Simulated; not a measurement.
# CO on As (001)

The task, for As: find where and how strongly CO adsorbs.

Method: DFT PBE+D3(BJ), scalar-relativistic, plane waves, PAW.

2 further runs of the same task are left out: 2 set aside as unsound or not needed.

### 1 The system as given

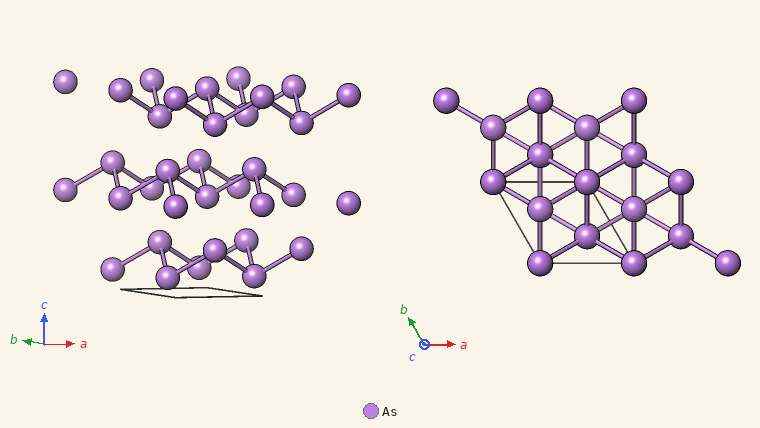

The starting structure, seen from the side (left, normal up) and from above (right) (arsenic purple; 2×2 surface cells, with atoms on the cell's edges repeated; the outline under the slab is one cell, and the vacuum is left out).

As a file:

```cif
data_structure
_symmetry_space_group_name_H-M 'P3m1'
_symmetry_Int_Tables_number 156
_cell_length_a 3.7842
_cell_length_b 3.7842
_cell_length_c 25.0144
_cell_angle_alpha 90.000
_cell_angle_beta 90.000
_cell_angle_gamma 120.000
_cell_volume 310.22
loop_
_atom_site_label
_atom_site_type_symbol
_atom_site_symmetry_multiplicity
_atom_site_Wyckoff_symbol
_atom_site_fract_x
_atom_site_fract_y
_atom_site_fract_z
_atom_site_occupancy
As1 As 1 b 0.33333 0.66667 0.33980 1
As2 As 1 c 0.66667 0.33333 0.39121 1
As3 As 1 a 0.00000 0.00000 0.47430 1
As4 As 1 b 0.33333 0.66667 0.52561 1
As5 As 1 c 0.66667 0.33333 0.61010 1
As6 As 1 a 0.00000 0.00000 0.66232 1
```

Planes are indexed in the bulk's conventional cell (R-3m (No. 166)), a = 3.784 Å, b = 3.784 Å, c = 10.093 Å, α = 90.00°, β = 90.00°, γ = 120.00°.

It is a (001) slab, 8.0 Å thick as cut, with 17 Å of vacuum; its outer planes are As (top) and As (bottom). An earlier relaxation, lower half held, gave -29138.6790 eV, work function 4.50 eV (top face), 4.52 eV (bottom face).

### 2 Start: CO, top (As)

File input.yaml:

```yaml
crystal:
  lattice:
    - [3.7842262348, 0.0, 0.0]
    - [-1.8921131174, 3.277236053, 0.0]
    - [0.0, 0.0, 28.1643531242]
  atoms:
    - { symbol: As, position: [0.3333333333, 0.6666666667, 0.301799937] }
    - { symbol: As, position: [0.6666666667, 0.3333333333, 0.3474562128] }
    - { symbol: As, position: [0.0, 0.0, 0.4212501091] }
    - { symbol: As, position: [0.3333333333, 0.6666666667, 0.4668280573] }
    - { symbol: As, position: [0.6666666667, 0.3333333333, 0.5418646618] }
    - { symbol: As, position: [0.0, 0.0, 0.5882446694] }
    - { symbol: C, position: [0.0, 0.0, 0.6592564193] }
    - { symbol: O, position: [0.0, 0.0, 0.7000881755] }
basis:
  ecutwfc: 420
kpoints:
  mp_grid: { grid: [9, 9, 1] }
hamiltonian:
  xc: pbe
  dispersion: d3bj
scf:
  occupations: { method: gaussian, width: 0.1 }
output:
  forces: true
  eigenvalues: true
  write_density: true
  write_potential: true
  elf: true
  volumetric_format: npy
relax:
  adjacent_minimum: "off"
  f_tol: 0.03
  max_steps: 70
  constraints: [{ sites: [0, 1, 2] }]
efield:
  axis: 3
  dipole_correction: true
  ramp_width: 0.04
```

Run with:

```console
> dft run input.yaml --threads 1 --pin off --max-ram 3072MiB --backend cpu --events-out ev --progress --plain --runs-dir out
```

The program printed:

```text
Warning: RAYON_NUM_THREADS=1 ignored (pool sized by the plan → 1); use --threads N
Engine: dft, x86_64-unknown-linux-gnu
Pseudopotentials: kind: paw
Pseudopotential: As, paw, valence charge 15, recommended cutoff 420 eV (normal), As.paw
Pseudopotential: C, paw, valence charge 4, recommended cutoff 420 eV (normal), C.paw
Pseudopotential: O, paw, valence charge 6, recommended cutoff 420 eV (normal), O.paw
Functional definition: PBE
  parameter kappa = 0.804
  parameter beta = 0.06672455060314922
  exchange = pbe_x(kappa = kappa, mu = beta*pi^2/3)
  correlation = pbe_c(beta = beta)
Crystal: 8 atoms, lattice volume = 349.289 Å³
Basis set: ecut = 420 eV, 6863 PW (Γ), exchange–correlation on 54×54×384 points (8 copies of the dense FFT grid, shifted against one another)
Bands: 60, of which v1, the nominal top of the filled ones, is band 50 counted from 1 (49 counted from 0)
Symmetry: 6 space group operations
Space group: P3m1 (ITA 156), of the structure as read, at distance tolerance 7.0e-5 Å
k-points: 12 of 81 (time reversal used)
Non-local potential: As, projectors of the file, l = 0: 2, l = 1: 2, l = 2: 3, l = 3: 1
Non-local potential: C, projectors of the file, l = 0: 2, l = 1: 2, l = 2: 1
Non-local potential: O, projectors of the file, l = 0: 2, l = 1: 2, l = 2: 1
PAW form: soft (Blöchl's): semilocal exchange-correlation on the pseudo side does not see the compensation charge
PAW one-centre angular grid: As, 590 points (default); XC on 64 Gauss nodes
PAW one-centre angular grid: C, 110 points (default); XC on 64 Gauss nodes
PAW one-centre angular grid: O, 110 points (default); XC on 64 Gauss nodes
Initial density: superposition of atomic densities (neutral atoms: chi_scale 0, normalization atom), corrected by the library's trained network
Initial wavefunctions: pseudopotential atomic-orbital guess
Functional: x = pbe(κ = 0.804, μ = 0.2195149727645171), c = pbe(β = 0.06672455060314922)
SCF iter   1: F=—  HF=-29953.742462 eV  |F-HF|=—  |Δ(HF+E_count)|=         —  Δρ=7.12e-3  dr2=4.83e0  ethr=1.77e-3  p=-0.024 e·Å  D=-1.25e-2 V/Å  ΔV_dip=0.35 eV  dr2_dipole=1.82e0  V_vac-E_F(+/−)=5.46/5.10 eV  ⟨swp⟩=8.9  Hψ=2950  notcnv=0  defer=1
efield: sawtooth ramp at fractional position 0.9809 (placed from the atoms, in the widest stretch of the axis that holds none; the zero of the levels goes with the place), width 0.0400; the density the first Hamiltonian is built on has a dipole p = -0.024 e·Å; the dipole correction subtracts the counter field D = -1.25e-2 V/Å, which shifts the + side's vacuum level by +0.35 eV against the − side's; the planar-averaged density in the ramp window peaks in size at 6.0e-6 e/Å³
preconditioner: auto → LDOS  [metal: Δε(μ)=0.105 eV  Ē_g=9.129 eV  σ=0.100 eV  W_gap=0.48  n_scr=72 (ndim 8)  ℏωp=12.2 eV  f_vac=0.535  D(μ)=5.82/eV (n_scr^D=14)  β→1.0]
SCF iter   2: F=—  HF=-29953.571435 eV  |F-HF|=—  |Δ(HF+E_count)|=   1.71e-1  Δρ=3.52e-3  dr2=2.31e-1  ethr=1.77e-3  p=-0.010 e·Å  D=-5.27e-3 V/Å  ΔV_dip=0.15 eV  dr2_dipole=5.95e-2  V_vac-E_F(+/−)=4.88/4.73 eV  ⟨swp⟩=2.0  Hψ=914  notcnv=0  defer=37
SCF iter   3: F=—  HF=-29953.566530 eV  |F-HF|=—  |Δ(HF+E_count)|=   4.91e-3  Δρ=2.37e-3  dr2=1.19e-1  ethr=2.31e-4  p=-0.011 e·Å  D=-5.74e-3 V/Å  ΔV_dip=0.16 eV  dr2_dipole=5.68e-3  V_vac-E_F(+/−)=4.81/4.65 eV  ⟨swp⟩=2.1  Hψ=1367  notcnv=0  defer=37
SCF iter   4: F=—  HF=-29953.552944 eV  |F-HF|=—  |Δ(HF+E_count)|=   1.36e-2  Δρ=9.41e-4  dr2=1.47e-2  ethr=1.19e-4  p=-0.008 e·Å  D=-4.40e-3 V/Å  ΔV_dip=0.12 eV  dr2_dipole=4.54e-5  V_vac-E_F(+/−)=4.74/4.62 eV  ⟨swp⟩=2.0  Hψ=1366  notcnv=0  defer=37
SCF iter   5: F=—  HF=-29953.552356 eV  |F-HF|=—  |Δ(HF+E_count)|=   5.88e-4  Δρ=3.63e-4  dr2=1.47e-3  ethr=1.47e-5  p=-0.007 e·Å  D=-3.59e-3 V/Å  ΔV_dip=0.10 eV  dr2_dipole=2.49e-4  V_vac-E_F(+/−)=4.70/4.60 eV  ⟨swp⟩=2.0  Hψ=1308  notcnv=0  defer=37
SCF iter   6: F=—  HF=-29953.552108 eV  |F-HF|=—  |Δ(HF+E_count)|=   2.48e-4  Δρ=1.15e-4  dr2=2.04e-4  ethr=1.47e-6  p=-0.006 e·Å  D=-2.98e-3 V/Å  ΔV_dip=0.08 eV  dr2_dipole=6.73e-5  V_vac-E_F(+/−)=4.68/4.60 eV  ⟨swp⟩=2.0  Hψ=1297  notcnv=0  defer=37
SCF iter   7: F=-29953.552144 eV  HF=-29953.552143 eV  |F-HF|=8.65e-7  |Δ(HF+E_count)|=   3.51e-5  Δρ=2.78e-5  dr2=5.11e-6  ethr=2.25e-8  p=-0.005 e·Å  D=-2.70e-3 V/Å  ΔV_dip=0.08 eV  dr2_dipole=1.15e-7  V_vac-E_F(+/−)=4.68/4.60 eV  ⟨swp⟩=16.9  Hψ=6526  notcnv=0
SCF 1 converged in 7 iterations: F = -29953.552144 eV  dr2 = 5.11e-6
relax step   1: F+E_penalty+E_count = -29953.55214351 eV  Δ(F+E_penalty+E_count) = +0.000e0 eV  max|allowed force component| = 1.128e0 eV/Å  Δτ_max = 0.0000 Å  (7 SCF iters, dr2 threshold 2.25e-5 eV, accepted)
[... from here on, the SCF cycles and remarks between the steps are left out ...]
relax step   2: F+E_penalty+E_count = -29953.77171058 eV  Δ(F+E_penalty+E_count) = -2.196e-1 eV  max|allowed force component| = 1.753e0 eV/Å  Δτ_max = 0.1910 Å  (6 SCF iters, dr2 threshold 7.95e-5 eV, accepted)
relax step   3: F+E_penalty+E_count = -29954.35775505 eV  Δ(F+E_penalty+E_count) = -5.860e-1 eV  max|allowed force component| = 2.929e0 eV/Å  Δτ_max = 0.1946 Å  (7 SCF iters, dr2 threshold 1.00e-4 eV, accepted)
relax step   4: F+E_penalty+E_count = -29954.91463828 eV  Δ(F+E_penalty+E_count) = -5.569e-1 eV  max|allowed force component| = 1.445e0 eV/Å  Δτ_max = 0.1947 Å  (6 SCF iters, dr2 threshold 1.00e-4 eV, accepted)
relax step   5: F+E_penalty+E_count = -29955.13920214 eV  Δ(F+E_penalty+E_count) = -2.246e-1 eV  max|allowed force component| = 3.631e-1 eV/Å  Δτ_max = 0.1948 Å  (7 SCF iters, dr2 threshold 1.00e-4 eV, accepted)
relax step   6: F+E_penalty+E_count = -29955.23701778 eV  Δ(F+E_penalty+E_count) = -9.782e-2 eV  max|allowed force component| = 4.865e-1 eV/Å  Δτ_max = 0.2000 Å  (7 SCF iters, dr2 threshold 8.32e-6 eV, accepted)
relax step   7: F+E_penalty+E_count = -29955.30703067 eV  Δ(F+E_penalty+E_count) = -7.001e-2 eV  max|allowed force component| = 2.001e-1 eV/Å  Δτ_max = 0.2000 Å  (7 SCF iters, dr2 threshold 1.49e-5 eV, accepted)
relax step   8: F+E_penalty+E_count = -29955.34983804 eV  Δ(F+E_penalty+E_count) = -4.281e-2 eV  max|allowed force component| = 1.343e-1 eV/Å  Δτ_max = 0.2000 Å  (9 SCF iters, dr2 threshold 6.78e-6 eV, accepted)
relax step   9: F+E_penalty+E_count = -29955.37229886 eV  Δ(F+E_penalty+E_count) = -2.246e-2 eV  max|allowed force component| = 2.959e-1 eV/Å  Δτ_max = 0.2000 Å  (9 SCF iters, dr2 threshold 3.05e-6 eV, accepted)
relax step  10: F+E_penalty+E_count = -29955.38909340 eV  Δ(F+E_penalty+E_count) = -1.679e-2 eV  max|allowed force component| = 1.623e-1 eV/Å  Δτ_max = 0.1909 Å  (7 SCF iters, dr2 threshold 3.94e-5 eV, accepted)
relax step  11: F+E_penalty+E_count = -29955.39147657 eV  Δ(F+E_penalty+E_count) = -2.383e-3 eV  max|allowed force component| = 9.724e-2 eV/Å  Δτ_max = 0.1723 Å  (7 SCF iters, dr2 threshold 7.92e-6 eV, accepted)
relax step  12: F+E_penalty+E_count = -29955.39455700 eV  Δ(F+E_penalty+E_count) = -3.080e-3 eV  max|allowed force component| = 7.390e-2 eV/Å  Δτ_max = 0.0463 Å  (7 SCF iters, dr2 threshold 2.84e-6 eV, accepted)
relax step  13: F+E_penalty+E_count = -29955.39506935 eV  Δ(F+E_penalty+E_count) = -5.124e-4 eV  max|allowed force component| = 1.918e-2 eV/Å  Δτ_max = 0.0559 Å  (7 SCF iters, dr2 threshold 1.96e-6 eV, accepted)
relax step  14: F+E_penalty+E_count = -29955.39506957 eV  Δ(F+E_penalty+E_count) = -2.205e-7 eV  max|allowed force component| = 1.924e-2 eV/Å  Δτ_max = 0.0000 Å  (3 SCF iters, accepted)
WARN: The output density's exchange-correlation potential varies sharply where the density is thin. Do not read a vacuum level from v_tot or v_xc, or from such a field of the output density. On a cell that repeats whose density bears no net charge and no dipole along the vacuum's axis use v_es (v_loc + v_h of the components); under efield.dipole_correction with no amplitude use v_es + v_field, which holds any external_charges[].barrier, or the levels of the report's work_function block, which leave it out; under a non-zero efield.amplitude the vacuum is tilted and has no level; on a cell that repeats and bears such a dipole with no correction it is tilted too, and efield.dipole_correction with no amplitude gives each side of its ramp a level where efield: is served; in a cell that repeats whose density bears a net charge (total_charge, or a fill off its count) it is curved and has none; of a slab under crystal.periodic whose density bears no net charge use v_es, which has a level on each side, short of where the two are joined; of another it falls or rises all the way out and has none; of a slab beside external_charges read slab_vacuum_level instead, which it has where they leave it neutral. The grid or the basis barely resolves most such structure, and the values can differ between equally converged runs; as a rule a tighter scf.convergence.dr2_threshold does not remove it. Where the density itself ripples (under the LDA too) a higher basis.ecutwfc lessens it. The files hold the spikes' plane waves up to the density's cutoff. Files: v_tot_of_output_density and the like, and their columns of v_z.tsv (output.write_potential); v_xc_of_output_density and the like, and their columns of v_comp_z.tsv (output.write_potential_components). Measured: with its Gaussian average of σ = 0.25 Å subtracted twice, the exchange-correlation potential is over 0.1 eV at 36 of the grid points where the equally averaged density (valence and model cores) is under 1e-3 e/Å³, and 0.178 eV at the most among them, at an averaged density of 7.5e-4 e/Å³. The input density's (outcome.potential() and, of a run that writes arrays, v_tot and v_xc) is over 0.1 eV, so measured, at 36 points of its own thin density, 0.179 eV at the most. See output.write_potential in the manual, Limitations
SCF converged after 3 iterations
Free energy (F): -29955.395070 eV
Harris-Foulkes:  -29955.395070 eV  (|F-HF|=1.82e-8)
Internal energy: -29955.392354 eV  (E = F + TS)
E sigma→0 (E₀):  -29955.393712 eV
Entropy (-TS):   -0.002715 eV (-0.339 meV/atom)
Fermi energy:    1.909953 eV
Dipole field:    D = 0.020904 V/Å  (p = 0.040350 e·Å, saw-weighted, corrected)
Work function:   Φ+ = 3.9224 eV   Φ− = 4.5111 eV
Levels:          The Fermi level and band energies are counted from a zero that moves with the ramp; work functions are not
--- Per-component energies (eV) ---
  E_band       = -2278.043246
  E_kinetic    = 866.421233
  E_local      = -116833.590393  (includes V_loc(G=0)·N_el)
  E_nonlocal   = -3946.354346
  E_hartree    = 58449.436014
  E_xc         = -591.565769
  E_vxc        = -620.967733  (∫ρ·V_xc dr)
  E_paw        = -11264.306125  (= ΣΔE_a)
  E_vpaw       = 1356.092420  (= ΣTr[D̂ρ^β])
  E_aug_tail   = 0.002498  (compensation charges beyond the density's cutoff)
  E_efield     = 0.000422  (sawtooth field / dipole correction)
  E_vefield    = 1.505524  (∫n·V_field dr)
  E_ewald      = 43366.720586
  E_disp       = -2.156475  (pairwise vdW)
  E_smearing   = -0.002715  (= −TS)
  E_closure    = -0.000000  (closes the sum)
  Σ components = -29955.395070   (vs F -29955.395070, Δ=0.00e0)
--- Forces (eV/Å), atoms counted from 1 ---
  atom   1  As    -0.00000000     0.00000000    -0.20318022
  atom   2  As     0.00000000    -0.00000000     0.15090887
  atom   3  As     0.00000000     0.00000000     0.05805423
  atom   4  As     0.00000000    -0.00000000    -0.00884703
  atom   5  As     0.00000000     0.00000000    -0.00095357
  atom   6  As     0.00000000    -0.00000000     0.00070737
  atom   7  C      0.00000000    -0.00000000     0.01923845
  atom   8  O     -0.00000000    -0.00000000    -0.01589885
  max |Σ_I F_I| component: 2.92e-5 eV/Å
--- Band table (eV; the first three rows and the last of 12) ---
  k-point 0: bands = ["-34.3168", "-34.3168", "-34.3035", "-34.3035", "-34.2934", "-34.2934", "-34.2827", "-34.2827", "-34.2721", "-34.2721", "-34.2653", "-34.2542", "-34.2542", "-34.2540", "-34.2238", "-34.1934", "-34.1934", "-34.1809", "-34.1556", "-34.1556", "-34.0709", "-34.0709", "-34.0676", "-34.0676", "-34.0206", "-34.0206", "-34.0203", "-34.0203", "-34.0125", "-34.0120", "-23.6802", "-12.8661", "-12.2596", "-11.6507", "-8.6252", "-7.5975", "-6.0317", "-5.9965", "-5.9965", "-4.3909", "-3.8462", "0.0134", "0.0134", "0.1033", "0.2258", "0.2258", "0.3588", "0.3588", "0.9676", "1.6405", "1.7170", "2.8782", "2.8782", "3.8355", "3.8355", "3.8669", "4.1361", "4.2119", "4.2119", "4.7585"]
[... 3 lines left out ...]
--- Relaxed structure (14 steps of the walk, 14 accepted, 0 SCFs on fresh bases) ---
  F+E_penalty+E_count = -29955.39506957 eV   max|allowed force component| = 1.924e-2 eV/Å
  atoms:
    - { symbol: As, position: [0.3333333333333333, 0.6666666666666667, 0.30179993699999996] }
    - { symbol: As, position: [0.6666666666666667, 0.33333333333333326, 0.3474562128] }
    - { symbol: As, position: [0.0, 0.0, 0.4212501091] }
    - { symbol: As, position: [0.3333333333333333, 0.6666666666666667, 0.4668530051247313] }
    - { symbol: As, position: [0.6666666666666667, 0.33333333333333326, 0.5417357608875398] }
    - { symbol: As, position: [-1.1815997390088543e-19, -2.5961132083357787e-33, 0.5881208273593558] }
    - { symbol: C, position: [6.63923422965663e-17, -9.020841749508161e-33, 0.7288414308882285] }
    - { symbol: O, position: [6.591252774090536e-17, -1.2169878376295346e-32, 0.7691702992511535] }
```

Run time: 3.1 min. Hardware: 1 thread of Intel Xeon 6975P-C (Granite Rapids), shared host; peak memory 0.67 GiB.

The steps of the relaxation:

| step | energy from step 1 (eV/cell) | largest force component (eV/Å) |
| --- | --- | --- |
| 1 | 0.0000 | 1.1281 |
| 2 | -0.2196 | 1.7534 |
| 3 | -0.8056 | 2.9291 |
| 4 | -1.3625 | 1.4453 |
| 5 | -1.5871 | 0.3631 |
| 6 | -1.6849 | 0.4865 |
| 7 | -1.7549 | 0.2001 |
| 8 | -1.7977 | 0.1343 |
| 9 | -1.8202 | 0.2959 |
| 10 | -1.8369 | 0.1623 |
| 11 | -1.8393 | 0.0972 |
| 12 | -1.8424 | 0.0739 |
| 13 | -1.8429 | 0.0192 |
| 14 | -1.8429 | 0.0192 |

Step 1 is the start.

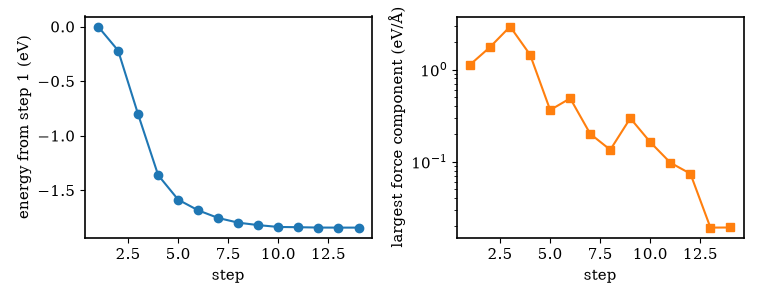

Energy and largest force along the relaxation.

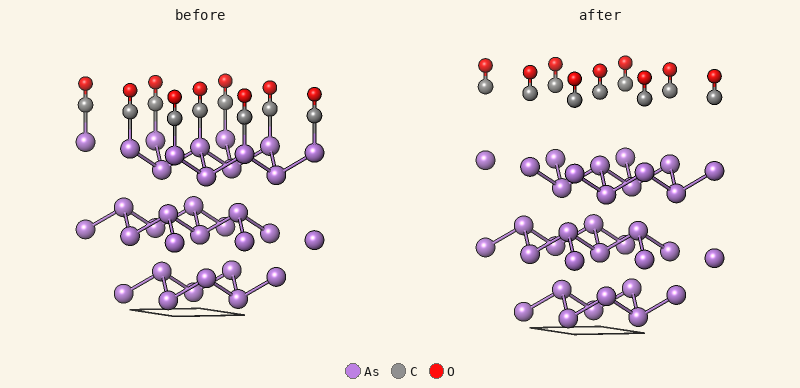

Before and after, at one scale.

A dipole layer in the vacuum cancels the field that periodic copies would set up if the slab's two faces differ.

Atoms 1, 2, 3 (counted from 1; the input counts from 0) are held at their places.

This gives work function 3.92 eV (top face), 4.51 eV (bottom face); dipole along +c 0.040 e·Å per cell.

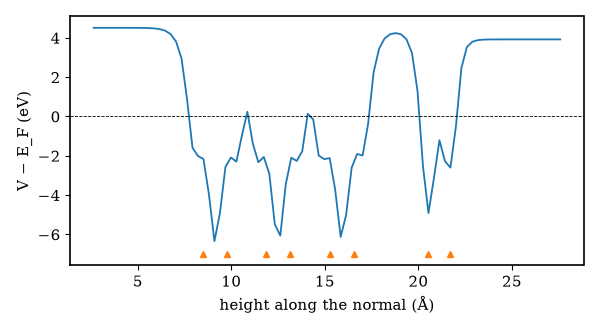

Plane-averaged electrostatic potential energy of an electron across the slab, counted from the Fermi level; triangles mark the atomic planes. The flat parts are the vacuum levels.

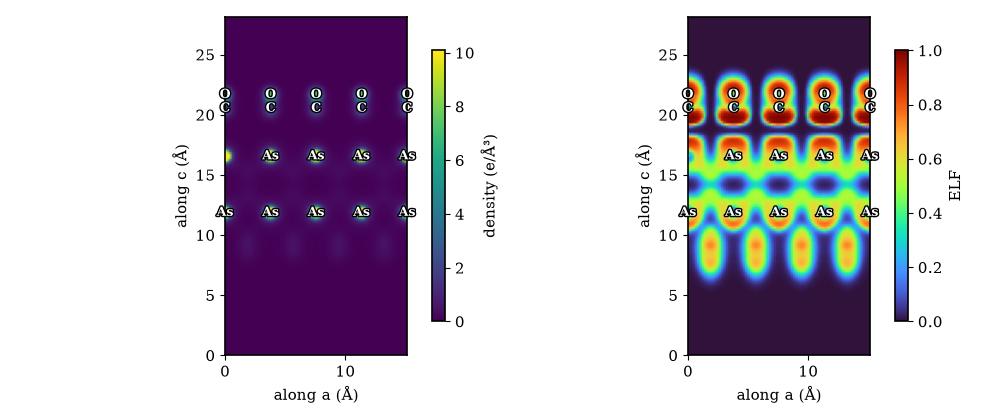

Density (left) and ELF (right) in a lattice plane of the grid's cell (edges 3.78 and 28.16 Å, at 0.000 of the third edge), which holds As and C and O. Only atoms in the plane are labelled; the density scale stops at 10.09 e/Å³. Both are smooth fields of the valence electrons: close to the nuclei they are not physical.

The highest ELF values outside the cores: 1.00 beside C, off the lines to its neighbours, 0.8 Å from C; 0.91 beside O, off the lines to its neighbours, 0.7 Å from O; 0.90 beside As, off the lines to its neighbours, 1.3 Å from As.

[end of part 1 of 3]
